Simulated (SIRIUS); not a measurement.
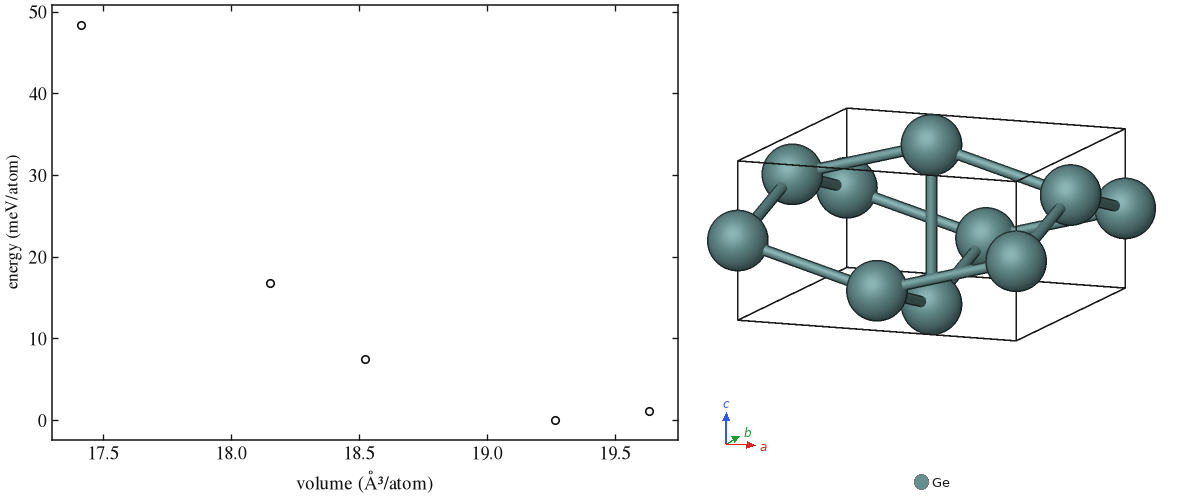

Plotted: energy against volume for Ge, space group I4_1/amd (No. 141). The conventional cell is drawn beside the plot.

Cell as given: a = 3.900 Å, b = 3.900 Å, c = 3.900 Å, α = 97.38°, β = 97.38°, γ = 138.01°; 2 atoms.

How it was computed, with SIRIUS 7.12.0: all-electron LAPW DFT, no spin polarisation; energies at scaled volumes of the given cell, shape and fractions fixed, counted from the fit's minimum, third-order Birch-Murnaghan fit. Level: PBE.

- k mesh: 11×11×11
- occupations: Fermi–Dirac
- smearing width: 0.05 eV
- potentials: all electron FP LAPW
- program settings: basis apw+lo standard, gk cutoff 3.5 1/bohr, pw cutoff 20 1/bohr

The points at volume 17.78 Å³/atom and 18.89 Å³/atom are left out of the plot. What values does the calculation give there?

```json
{"volume (Å³/atom)": "17.78", "energy (meV/atom)": "30.23"}
{"volume (Å³/atom)": "18.89", "energy (meV/atom)": "2.04"}
```

Note: shape and atomic fractions are frozen while scaling, which makes layered, chain and framework solids too stiff.

A run of the PBE equation of state behind this (2 atoms in its input) needed 7.8 min (wall time) on one thread of Arm Neoverse V2. The host was shared with other jobs.
